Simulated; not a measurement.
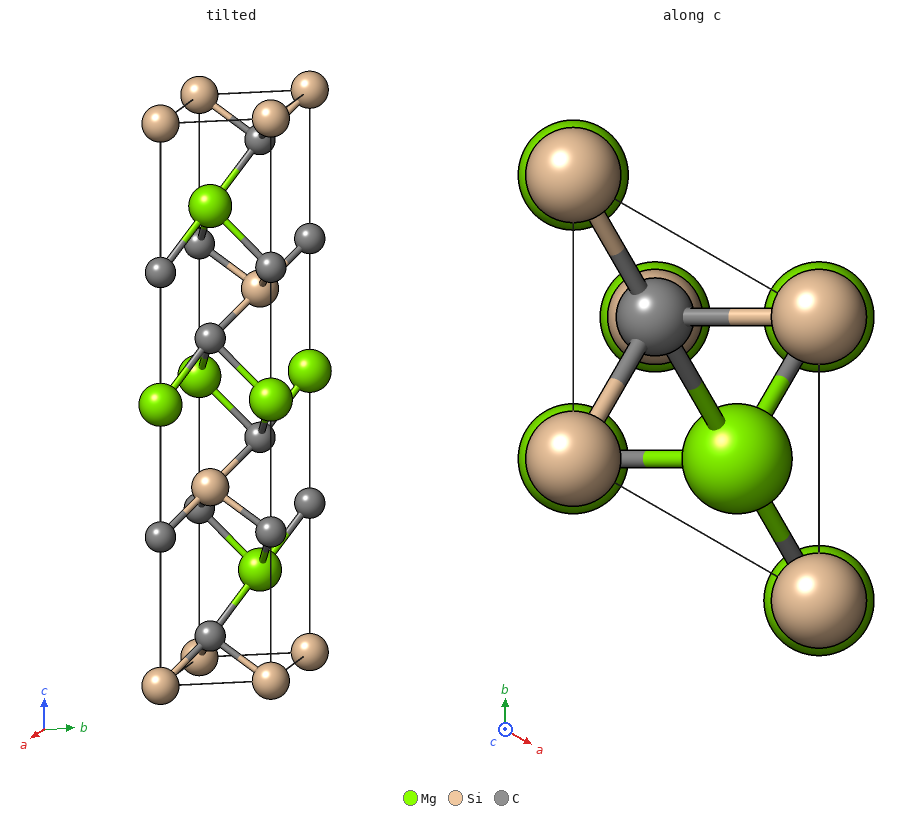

An orthographic ball-and-stick view of the structure, slightly off an axis and along the c axis. The parallelepiped is the conventional unit cell. Cell: a = 2.99 Å, b = 2.99 Å, c = 15.59 Å, α = 90.00°, β = 90.00°, γ = 120.00°.

Source of the structure: a structure type filled with these elements by a generator (whether the compound takes this form wasn't checked). Earlier steps of the study may have refined or changed the cell and positions. An electronic-structure calculation with the program was run on it.

Characterise what is shown.

Answer. Its composition is MgSiC$_{2}$. The lattice is rhombohedral (trigonal R) and the space group R-3m (No. 166). Content of the cell: 3 Mg, 3 Si, 6 C (Z = 3). The Mg atoms are each bonded to six C in a distorted octahedral arrangement at about 2.3 Å. Each Si has six C in a distorted octahedral arrangement at about 2.0 Å. C is linked to three Mg and three Si in a distorted octahedral arrangement (about 2.3 Å to Mg, 2.0 Å to Si). The bonds build a three-dimensional framework.

Level of theory and settings: DFT PBE, scalar-relativistic, plane waves, PAW, E_cut = 420 eV, k-points about 0.14 Å⁻¹ apart, Gaussian smearing of 0.1 eV, no spin polarisation.

How large a gap does the method give, if there is one?

Answer. A metal: bands cross the Fermi level.

What net charge does each kind of atom have (Bader)?

Answer. Mg +1.63 e; Si +2.62 e; C -2.13 e.

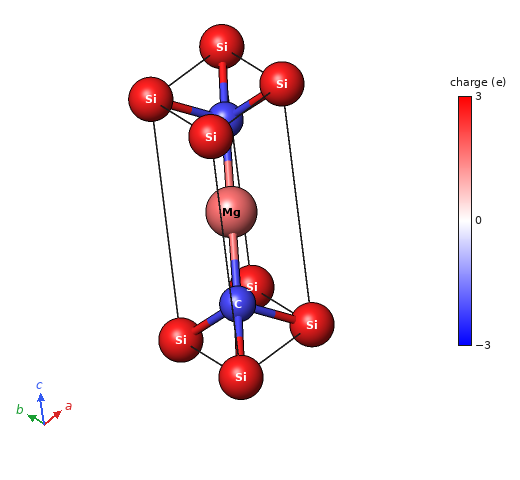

The atoms coloured by those charges. The run's cell of 4 atoms is drawn in a reduced setting, so axes and origin can differ from the first picture.

Does this geometry sit at a stationary point of the energy?

Answer. Yes. All forces vanish to within 0.01 eV/Å. The pressure is 0.0 GPa, close to zero.

The PBE single point behind this (4 atoms in its input) took 91 s of wall time on one thread of Arm Neoverse V1, with a peak memory of 0.78 GiB. Command: `dft run input.yaml --threads 1 --pin off --max-ram 2048MiB --backend cpu --events-out ev --progress --plain --runs-dir out`. The host was shared, so the time is rough. The program was a development build.
